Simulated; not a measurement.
# IrO₂: electrical resistivity against temperature

IrO₂ (space group P4₂/mnm, No. 136); a = 4.529 Å and c = 3.180 Å. Computed with PBE: phonons by linear response on 3 × 3 × 4 wavevectors and couplings interpolated to a 12 × 12 × 16 mesh, at the computed lattice constants.

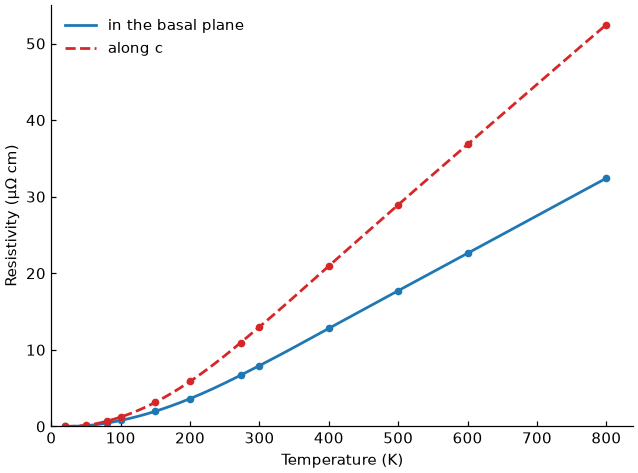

At 300 K scattering by phonons gives 7.94 μΩ cm in the basal plane and 13.0 μΩ cm along c. Between 20 and 50 K the resistivity rises as T to the power 4.1: fewer phonons are excited, and those that are scatter electrons through small angles. Between the two finest meshes of electron states the mean over directions at 300 K still changes by 7 %. Impurities, defects and surfaces, which add to the resistivity of a real sample, are left out.

Spin–orbit coupling is left out; with Ir in the crystal it can change these values noticeably.

Run time: 1.7 min on 1 × NVIDIA GB200 (shared by up to 2 runs) with 16 threads of Arm Neoverse V2, shared host (DFPT phonons and electron-phonon coupling, PBE, IrO2, 6 atoms, k-mesh 9×9×12, cutoff 420 eV, q-mesh 3×3×4, dense mesh 12×12×16).
